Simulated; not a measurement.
**Br_C (+1) in a 54-atom cell of SiC (F-43m)**

Aim: the structure, spin and electronic states of Br_C in SiC (F-43m) with charge +1. The model is a cell of 54 host atoms with 1 C taken out and 1 Br put in.

Main program and level: unnamed code; plane-wave PAW DFT, r2SCAN; relaxation and single points of a defect supercell at fixed charge in a uniform background.

**1. Starting point**

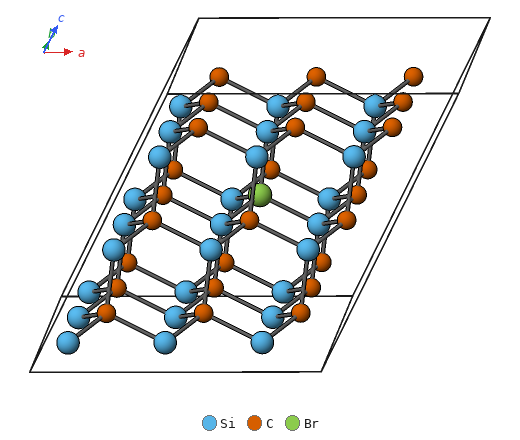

Start, viewed from a free direction; silicon blue, carbon orange, bromine green.

The cell holds 54 atoms: 27 Si, 26 C and 1 Br. Its edges and angles: a = 9.242 Å, b = 9.242 Å, c = 9.242 Å, α = 60.0°, β = 60.0°, γ = 60.0°. It derives from SiC (space group F-43m). Nearest the centre at fractional (0.417, 0.417, 0.417): Br28 at 0.00 Å, Si29 at 1.89 Å, Si33 at 1.89 Å, Si45 at 1.89 Å, Si27 at 1.89 Å, C46 at 3.08 Å, C34 at 3.08 Å, C16 at 3.08 Å. The cell carries charge +1.

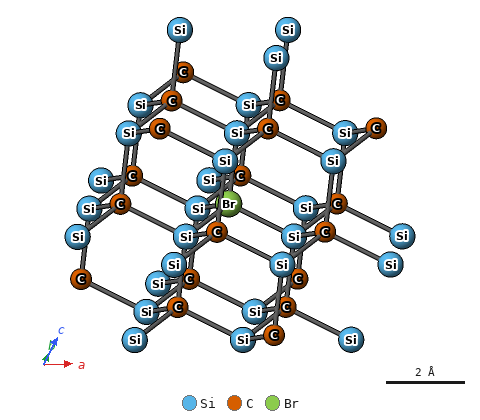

The atoms within 5 Å of the centre.

As a file:

```xyz
54
Lattice="0.0000 6.5349 6.5349 6.5349 0.0000 6.5349 6.5349 6.5349 0.0000" Properties=species:S:1:pos:R:3 pbc="T T T"
Si    0.0000    0.0000    0.0000
C     1.0891    1.0891    1.0891
Si    2.1783    2.1783    0.0000
C     3.2674    3.2674    1.0891
Si    4.3566    4.3566    0.0000
C     5.4457    5.4457    1.0891
Si    2.1783    0.0000    2.1783
C     3.2674    1.0891    3.2674
Si    4.3566    2.1783    2.1783
C     5.4457    3.2674    3.2674
Si    6.5349    4.3566    2.1783
C     7.6240    5.4457    3.2674
Si    4.3566    0.0000    4.3566
C     5.4457    1.0891    5.4457
Si    6.5349    2.1783    4.3566
C     7.6240    3.2674    5.4457
Si    8.7132    4.3566    4.3566
C     9.8023    5.4457    5.4457
Si    0.0000    2.1783    2.1783
C     1.0891    3.2674    3.2674
Si    2.1783    4.3566    2.1783
C     3.2674    5.4457    3.2674
Si    4.3566    6.5349    2.1783
C     5.4457    7.6240    3.2674
Si    2.1783    2.1783    4.3566
C     3.2674    3.2674    5.4457
Si    4.3566    4.3566    4.3566
Br    5.4457    5.4457    5.4457
Si    6.5349    6.5349    4.3566
C     7.6240    7.6240    5.4457
Si    4.3566    2.1783    6.5349
C     5.4457    3.2674    7.6240
Si    6.5349    4.3566    6.5349
C     7.6240    5.4457    7.6240
Si    8.7132    6.5349    6.5349
C     9.8023    7.6240    7.6240
Si    0.0000    4.3566    4.3566
C     1.0891    5.4457    5.4457
Si    2.1783    6.5349    4.3566
C     3.2674    7.6240    5.4457
Si    4.3566    8.7132    4.3566
C     5.4457    9.8023    5.4457
Si    2.1783    4.3566    6.5349
C     3.2674    5.4457    7.6240
Si    4.3566    6.5349    6.5349
C     5.4457    7.6240    7.6240
Si    6.5349    8.7132    6.5349
C     7.6240    9.8023    7.6240
Si    4.3566    4.3566    8.7132
C     5.4457    5.4457    9.8023
Si    6.5349    6.5349    8.7132
C     7.6240    7.6240    9.8023
Si    8.7132    8.7132    8.7132
C     9.8023    9.8023    9.8023
```

The host's dielectric constants go in as inputs: 7.06 for the electrons alone, 10.43 with the ions, computed on the host (DFPT, PBEsol, on the r2SCAN cell), and a cell off the functional's own equilibrium shifts the ionic part.

The cell's shortest repeat is 9.2 Å.

**2. Relaxation, r2SCAN**

Each atom starts 0.05 Å or so off its site in a random direction: a symmetric start keeps its symmetry, and would miss off-centre moves and Jahn–Teller distortions. Forces are taken on a 2×2×2 shifted mesh. The cell holds 1 electron fewer than the neutral one, with a uniform background that keeps it neutral on the whole.

Contents of qp1.relax/input.yaml:

```yaml
crystal:
  lattice:
    - [0.0, 2.17829624, 2.17829624]
    - [2.17829624, 0.0, 2.17829624]
    - [2.17829624, 2.17829624, 0.0]
  atoms:
    - { symbol: Si, position: [0.0, 0.0, 0.0] }
    - { symbol: C, position: [0.25, 0.25, 0.25] }
  supercell: [3, 3, 3]
  defects: [{ substitution: { at: 27, symbol: Br } }]
total_charge: 1
basis:
  ecutwfc: 500
  xc_grid: 2
hamiltonian:
  xc: r2scan
  pseudopotentials: { kind: paw, paw: { folder: soft_1 } }
kpoints:
  mp_grid: { grid: [2, 2, 2], shift: [0.5, 0.5, 0.5] }
scf:
  occupations: { method: fixed }
  max_iter: 60
output:
  forces: true
  charged_corrections: { epsilon: 7.06, static_epsilon: 10.43 }
relax:
  f_tol: 0.02
  max_steps: 80
  random_displacement: { amplitude: 0.05, seed: 7294 }
checkpoint:
  write: "../qp1.relax.run"
  compress: false
  write_wavefunctions: true
  write_every: 100000
```

Started as:

```
> dft run input.yaml --threads 4 --pin off --max-ram 7536MiB --backend cpu --events-out ev --progress --plain --runs-dir out
```

Numbers of over 12 decimals in the logs are rounded to 6 here.

Log:

```text
[... repeated set-up lines and file paths are left out, and long positions are rounded to six places ...]
Engine: dft, x86_64-unknown-linux-gnu
Pseudopotentials: kind: paw
Pseudopotential: Si, paw, valence charge 4, recommended cutoff 500 eV (meta_gga), soft_1/Si.paw
Pseudopotential: C, paw, valence charge 4, recommended cutoff 500 eV (meta_gga), soft_1/C.paw
Pseudopotential: Br, paw, valence charge 7, recommended cutoff 500 eV (meta_gga), soft_1/Br.paw
Functional definition: r2SCAN
  parameter k0 = 0.174
  parameter k1 = 0.065
  parameter a1 = 4.9479
  exchange = r2scan_x(k0 = k0, k1 = k1, a1 = a1)
  correlation = r2scan_c
Crystal: 54 atoms, lattice volume = 558.142 Å³
Basis set: ecut = 500 eV, 14163 PW (Γ), exchange–correlation on 144×144×144 points (8 copies of the dense FFT grid, shifted against one another)
Bands: 163, of which v1, the nominal top of the filled ones, is band 109 counted from 1 (108 counted from 0)
Symmetry: 1 space group operations
k-points: 4 of 8 (time reversal used)
Non-local potential: Si, projectors of the file, l = 0: 2, l = 1: 2, l = 2: 1
Non-local potential: C, projectors of the file, l = 0: 2, l = 1: 2, l = 2: 1
Non-local potential: Br, projectors of the file, l = 0: 2, l = 1: 2, l = 2: 2
PAW form: soft (Blöchl's): semilocal exchange-correlation on the pseudo side does not see the compensation charge
PAW frozen core: Si, regenerated for the run's functional (the file was generated under x = pbe(κ = 0.804, μ = 0.219515), c = pbe(β = 0.066725))
PAW frozen core: C, regenerated for the run's functional (the file was generated under x = pbe(κ = 0.804, μ = 0.219515), c = pbe(β = 0.066725))
PAW frozen core: Br, regenerated for the run's functional (the file was generated under x = pbe(κ = 0.804, μ = 0.219515), c = pbe(β = 0.066725))
PAW one-centre angular grid: Si, 302 points (default); XC on 160 Gauss nodes
PAW one-centre angular grid: C, 302 points (default); XC on 219 of its mesh's 2255 points in the sphere
PAW one-centre angular grid: Br, 302 points (default); XC on 160 Gauss nodes
Initial density: superposition of atomic densities (chi_scale 0.1, normalization cell, long waves kept (reshape's long-wave potential 0.13 eV rms))
Initial wavefunctions: pseudopotential atomic-orbital guess
Functional: x = r2scan, c = r2scan; τ floored in thin density (d = 2e-4 eV/Å³)
SCF iter   1: F=—  HF=-26637.104246 eV  |F-HF|=—  |Δ(HF+E_count)|=         —  Δρ=1.37e-1  dr2=1.55e2  dr2_τ=1.41e1  ethr=3.10e-3  ⟨swp⟩=5.0  Hψ=2280  notcnv=0  defer=203
preconditioner: auto → Resta (q_TF=auto, 2.333 Å⁻¹)  ε∞=3.9  [insulator: Δε(μ)=0.104 eV  Ē_g=13.716 eV  n_scr=112 (ndim 8)  ℏωp=23.2 eV  f_vac=0.000  ε∞_Penn≈3.9]
SCF iter   2: F=—  HF=-26598.574208 eV  |F-HF|=—  |Δ(HF+E_count)|=    3.85e1  Δρ=4.98e-2  dr2=1.43e1  dr2_τ=1.65e0  ethr=3.10e-3  ⟨swp⟩=5.0  Hψ=1459  notcnv=0  defer=207
SCF iter   3: F=—  HF=-26598.629472 eV  |F-HF|=—  |Δ(HF+E_count)|=   5.53e-2  Δρ=1.95e-2  dr2=1.43e0  dr2_τ=4.71e-2  ethr=3.10e-3  ⟨swp⟩=4.0  Hψ=1282  notcnv=0  defer=205
SCF iter   4: F=—  HF=-26598.905926 eV  |F-HF|=—  |Δ(HF+E_count)|=   2.76e-1  Δρ=2.63e-3  dr2=8.91e-2  dr2_τ=6.88e-3  ethr=6.58e-4  ⟨swp⟩=3.5  Hψ=931  notcnv=0  defer=208
SCF iter   5: F=—  HF=-26598.895592 eV  |F-HF|=—  |Δ(HF+E_count)|=   1.03e-2  Δρ=8.56e-4  dr2=2.86e-3  dr2_τ=1.42e-4  ethr=4.09e-5  ⟨swp⟩=4.0  Hψ=847  notcnv=0  defer=208
SCF iter   6: F=—  HF=-26598.896753 eV  |F-HF|=—  |Δ(HF+E_count)|=   1.16e-3  Δρ=1.85e-4  dr2=2.06e-4  dr2_τ=1.27e-5  ethr=1.31e-6  ⟨swp⟩=2.0  Hψ=1044  notcnv=0  defer=208
SCF iter   7: F=—  HF=-26598.896803 eV  |F-HF|=—  |Δ(HF+E_count)|=   4.99e-5  Δρ=5.47e-5  dr2=2.52e-5  dr2_τ=1.78e-6  ethr=9.45e-8  ⟨swp⟩=2.2  Hψ=877  notcnv=0  defer=208
SCF iter   8: F=-26598.896801 eV  HF=-26598.896801 eV  |F-HF|=3.10e-7  |Δ(HF+E_count)|=   2.20e-6  Δρ=1.41e-5  dr2=1.20e-6  dr2_τ=1.16e-7  ethr=4.59e-9  ⟨swp⟩=5.0  Hψ=2170  notcnv=0
SCF 1 converged in 8 iterations: F = -26598.896801 eV  dr2 = 1.20e-6
  greatest PAW one-centre occupation: 0.949 electrons in one spin orbital (limit 2), on the Br atom at site 27 (counted from 0), in its partial waves of l = 0
relax step   1: F+E_penalty+E_count = -26598.89680087 eV  Δ(F+E_penalty+E_count) = +0.000e0 eV  max|allowed force component| = 1.126e1 eV/Å  Δτ_max = 0.0000 Å  (8 SCF iters, dr2 threshold 1.00e-5 eV, accepted)
[... the SCF cycles and remarks between the steps are left out from here to the last step ...]
relax step   2: F+E_penalty+E_count = -26607.34886916 eV  Δ(F+E_penalty+E_count) = -8.452e0 eV  max|allowed force component| = 4.839e0 eV/Å  Δτ_max = 0.1949 Å  (6 SCF iters, dr2 threshold 1.00e-4 eV, accepted)
relax step   3: F+E_penalty+E_count = -26611.22355913 eV  Δ(F+E_penalty+E_count) = -3.875e0 eV  max|allowed force component| = 1.386e0 eV/Å  Δτ_max = 0.2000 Å  (6 SCF iters, dr2 threshold 1.00e-4 eV, accepted)
relax step   4: F+E_penalty+E_count = -26611.48132896 eV  Δ(F+E_penalty+E_count) = -2.578e-1 eV  max|allowed force component| = 7.585e-1 eV/Å  Δτ_max = 0.2000 Å  (6 SCF iters, dr2 threshold 1.00e-4 eV, accepted)
relax step   5: F+E_penalty+E_count = -26611.61977325 eV  Δ(F+E_penalty+E_count) = -1.384e-1 eV  max|allowed force component| = 1.073e-1 eV/Å  Δτ_max = 0.1318 Å  (6 SCF iters, dr2 threshold 4.72e-5 eV, accepted)
relax step   6: F+E_penalty+E_count = -26611.61514204 eV  Δ(F+E_penalty+E_count) = +4.631e-3 eV  max|allowed force component| = 2.043e-1 eV/Å  Δτ_max = 0.0301 Å  (6 SCF iters, dr2 threshold 7.19e-7 eV, rejected (line search))
relax step   7: F+E_penalty+E_count = -26611.62241980 eV  Δ(F+E_penalty+E_count) = -2.647e-3 eV  max|allowed force component| = 3.092e-2 eV/Å  Δτ_max = 0.0143 Å  (6 SCF iters, accepted)
SCF iter   1: F=—  HF=-26611.622857 eV  |F-HF|=—  |Δ(HF+E_count)|=         —  Δρ=1.28e-4  dr2=1.24e-4  dr2_τ=5.85e-5  ethr=4.98e-7  ⟨swp⟩=5.0  Hψ=1308  notcnv=0  defer=208
SCF iter   2: F=—  HF=-26611.622850 eV  |F-HF|=—  |Δ(HF+E_count)|=   7.93e-6  Δρ=6.78e-5  dr2=2.96e-5  dr2_τ=2.46e-7  ethr=5.70e-8  ⟨swp⟩=3.0  Hψ=1143  notcnv=0  defer=207
SCF iter   3: F=—  HF=-26611.622621 eV  |F-HF|=—  |Δ(HF+E_count)|=   2.28e-4  Δρ=1.75e-5  dr2=3.39e-6  dr2_τ=7.51e-8  ethr=1.36e-8  ⟨swp⟩=2.0  Hψ=845  notcnv=0  defer=191
SCF iter   4: F=—  HF=-26611.622622 eV  |F-HF|=—  |Δ(HF+E_count)|=   2.67e-7  Δρ=6.41e-6  dr2=2.52e-7  dr2_τ=4.57e-9  ethr=1.56e-9  ⟨swp⟩=2.0  Hψ=729  notcnv=0  defer=191
SCF iter   5: F=-26611.622622 eV  HF=-26611.622622 eV  |F-HF|=8.88e-9  |Δ(HF+E_count)|=   2.15e-7  Δρ=1.77e-6  dr2=1.89e-8  dr2_τ=9.85e-10  ethr=4.59e-11  ⟨swp⟩=5.0  Hψ=2291  notcnv=0
SCF 8 converged in 5 iterations: F = -26611.622622 eV  dr2 = 1.89e-8
relax step   8: F+E_penalty+E_count = -26611.62262199 eV  Δ(F+E_penalty+E_count) = -2.022e-4 eV  max|allowed force component| = 1.773e-2 eV/Å  Δτ_max = 0.0026 Å  (5 SCF iters, accepted)
NSCF: frozen V_eff on 4 k-points
the band table was solved once a step of the walk had ended and its energy, with any forces and stress, was formed, with the checks that follow a solve (3807 applications of the Hamiltonian). They found nothing against the state; [...]
iter 1 solved again at ethr=8.70e-12 eV; its pass at ethr=3.10e-3 eV (dr2=1.90e-8 eV) is discarded
SCF iter   1: F=—  HF=-26611.622622 eV  |F-HF|=—  |Δ(HF+E_count)|=         —  Δρ=1.77e-6  dr2=1.89e-8  dr2_τ=9.85e-10  ethr=8.70e-12  ⟨swp⟩=1.0  Hψ=1820  notcnv=0
SCF iter   2: F=-26611.622622 eV  HF=-26611.622622 eV  |F-HF|=7.22e-9  |Δ(HF+E_count)|=   8.42e-9  Δρ=1.07e-6  dr2=5.81e-9  dr2_τ=9.31e-11  ethr=8.69e-12  ⟨swp⟩=3.2  Hψ=1517  notcnv=0
SCF 9 converged in 2 iterations: F = -26611.622622 eV  dr2 = 5.81e-9
NSCF: frozen V_eff on 4 k-points
the band table was solved once a step of the walk had ended and its energy, with any forces and stress, was formed, with the checks that follow a solve (2465 applications of the Hamiltonian). They found nothing against the state; [...]
SCF converged after 2 iterations
Free energy (F): -26611.622622 eV
Harris-Foulkes:  -26611.622622 eV  (|F-HF|=7.22e-9)
Internal energy: -26611.622622 eV  (E = F + TS)
E sigma→0 (E₀):  -26611.622622 eV
Fermi energy:    11.542441 eV
--- Per-component energies (eV) ---
  E_band       = 728.337688
  E_kinetic    = 3665.799872
  E_local      = -2552.807834  (includes V_loc(G=0)·N_el)
  E_nonlocal   = 1218.943280
  E_hartree    = 865.622512
  E_xc         = -2874.429847
  E_vxc        = -3234.802728  (∫ρ·V_xc dr)
  E_paw        = -18973.437663  (= ΣΔE_a)
  E_vpaw       = -250.539639  (= ΣTr[D̂ρ^β])
  E_aug_tail   = 0.000388  (compensation charges beyond the density's cutoff)
  E_vtau       = 150.499321  (kinetic-family band-sum trace: ∫τ·v_τ [+ j·A + Jᵃ·Aᵃ] dr)
  E_ewald      = -7958.447323
  E_core_change = -2.866008  (= ΣΔE_core)
  E_smearing   = -0.000000  (= −TS)
  E_closure    = 0.000000  (closes the sum)
  E_deformation_potential = 18.354498  (in the stress; not in F)
  Σ components = -26611.622622   (vs F -26611.622622, Δ=0.00e0)
--- Forces (eV/Å), atoms counted from 1 ---
  atom   1  Si    -0.00000498     0.00045984     0.00152966
  atom   2  C     -0.00293189    -0.00148308     0.00106438
  [... 9 atoms left out ...]
  atom  12  C      0.00148083    -0.00006660    -0.00446725
  [... 3 atoms left out ...]
  atom  16  C     -0.00337526    -0.00347660    -0.00615215
  [... 10 atoms left out ...]
  atom  27  Si    -0.00353355     0.00282976    -0.01551621
  atom  28  Br     0.00702887     0.00455997    -0.00698967
  atom  29  Si    -0.00733617    -0.00252422     0.01581631
  atom  30  C     -0.00099076    -0.00305402    -0.01325842
  [... 2 atoms left out ...]
  atom  33  Si     0.01233674     0.01234270     0.00348690
  atom  34  C     -0.00530609    -0.01104589    -0.00184144
  [... 10 atoms left out ...]
  atom  45  Si     0.00707397     0.01765887     0.00249334
  atom  46  C     -0.00684550    -0.00555202    -0.00006404
  [... 8 atoms left out ...]
  max |Σ_I F_I| component: 4.55e-3 eV/Å
--- Charged-cell corrections in eV (Makov–Payne, q = +1.000 e, ε = 10.430) ---
  F (periodic)     = -26611.622622  (uncorrected; the corrections below are reported, never added to it)
  E_corr1          = +0.242156  (monopole, q²α_M/2εL)
  F Makov-Payne    = -26611.380466  (F + E_corr1; no measured alignment; for a localised charge, not one spread in a band: unchecked)
  no potential alignment in this run, which stands beside a crystal: run the host's input off dft write-host-input, and read the two finished runs by dft place-levels (neither reads a slab, a wire or a sheet, whose cell leaves a vacuum)
--- Band table (eV) ---
  k-point 0: bands = ["-9.1763", "-6.3358", "-5.3822", "-4.8746", [... 155 left out ...] "18.0786", "18.4383", "18.6077", "18.6080"]
  k-point 1: bands = ["-9.1717", "-6.0854", "-5.6916", "-5.3043", [... 155 left out ...] "18.2568", "18.2907", "18.3605", "18.4694"]
  [... further k-points left out ...]
--- Relaxed structure (8 steps of the walk, 7 accepted, 0 SCFs on fresh bases) ---
  F+E_penalty+E_count = -26611.62262199 eV   max|allowed force component| = 1.773e-2 eV/Å
  atoms:
    - { symbol: Si, position: [-0.000131, -0.000116, 0.000748] }
    - { symbol: C, position: [0.083126, 0.083162, 0.084052] }
    [... 9 atoms left out ...]
    - { symbol: C, position: [0.079498, 0.418149, 0.752471] }
    [... 3 atoms left out ...]
    - { symbol: C, position: [0.079553, 0.751693, 0.418939] }
    [... 10 atoms left out ...]
    - { symbol: Si, position: [0.312707, 0.312737, 0.313483] }
    - { symbol: Br, position: [0.416362, 0.416445, 0.417400] }
    - { symbol: Si, position: [0.313599, 0.313616, 0.727019] }
    - { symbol: C, position: [0.418289, 0.418288, 0.752398] }
    [... 2 atoms left out ...]
    - { symbol: Si, position: [0.313806, 0.725620, 0.314589] }
    - { symbol: C, position: [0.418208, 0.751601, 0.419103] }
    [... 10 atoms left out ...]
    - { symbol: Si, position: [0.725416, 0.313893, 0.314649] }
    - { symbol: C, position: [0.751596, 0.418198, 0.419085] }
    [... 8 atoms left out ...]
```

Wall time 2 min (4 threads of Intel Xeon Platinum 8375C at 2.90GHz (Ice Lake), shared host); peak memory 2.8 GiB.

The steps of the relaxation:

```
step  energy less that of the first step (eV)  largest force component (eV/Å)
   1                                   0.0000                         11.2564
   2                                  -8.4521                          4.8391
   3                                 -12.3268                          1.3856
   4                                 -12.5845                          0.7585
   5                                 -12.7230                          0.1073
   6                                 -12.7183                          0.2043
   7                                 -12.7256                          0.0309
   8                                 -12.7258                          0.0177
```

Relaxation step 6 was tried and not accepted.

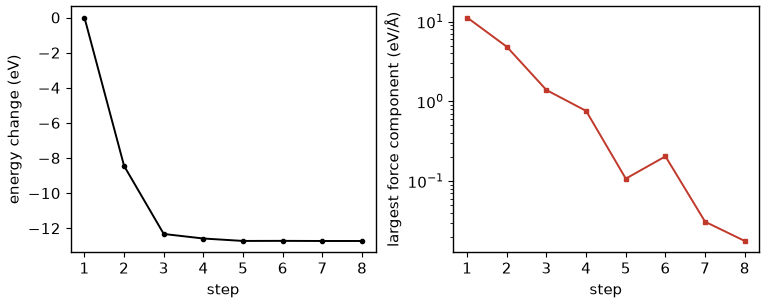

Energy and largest force along the relaxation.

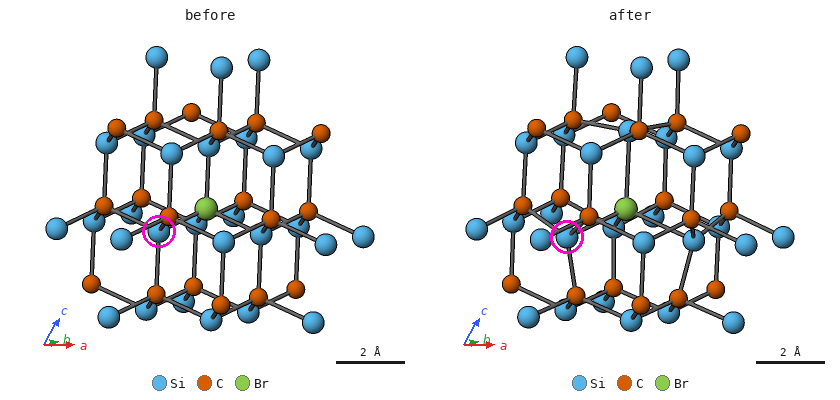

Before and after: the atoms that start within 5 Å of the centre. Si27, which moves most, is ringed if it is among them.

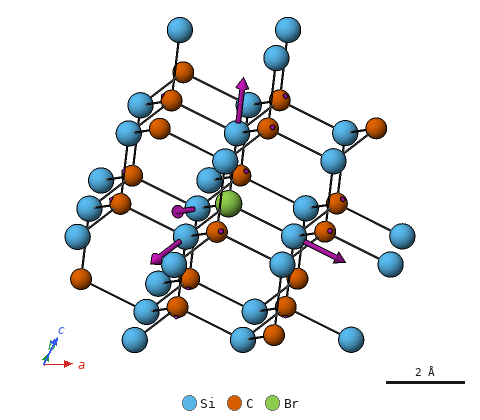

Displacements in the relaxation from the typed sites near the centre, exaggerated, the mean shift taken out; the longest in the cell stands for 0.47 Å.

The atoms that moved most (Å, from the sites as typed, ahead of the random displacement, the mean shift of all atoms taken out):

```
atom      dx      dy      dz  length
Si27  -0.271  -0.271  -0.271   0.470
Si29   0.259   0.259  -0.259   0.448
Si33   0.256  -0.257   0.256   0.444
Si45  -0.256   0.255   0.256   0.443
 C26  -0.021  -0.021   0.020   0.036
 C22  -0.021   0.020  -0.021   0.036
 C10   0.020  -0.021  -0.021   0.036
 C30   0.019   0.019   0.020   0.034
```

The largest force component ends at 0.0177 eV/Å, within the tolerance of 0.02 eV/Å. The energy fell by 12.73 eV, counted from the randomly displaced start.

Neighbours of Br28 at the end:

```
atom  distance (Å)
Si45         2.332
Si33         2.333
Si29         2.336
Si27         2.349
 C10         3.104
 C22         3.104
 C12         3.105
 C26         3.105
 C24         3.105
 C16         3.106
 C40         3.106
 C32         3.106
 C44         3.107
 C30         3.113
 C34         3.114
 C46         3.114
```

[end of part 1 of 2]

[Logs are printed without paths, hosts, clocks, repeated set-up lines and the standing remarks that a program may print on its own settings, such as how far it seeks lower states.]

[Hosts, paths, dates, database ids (printed as entryN), source tags and the programs' standing remarks are cut or masked in the printed files.]

[A defect's name tells the site on which it was built; relaxed atoms can leave that site.]

[For some hosts the program warned that the k-mesh of the response run may be too coarse for force constants and the static dielectric constant; such warnings are not shown here.]
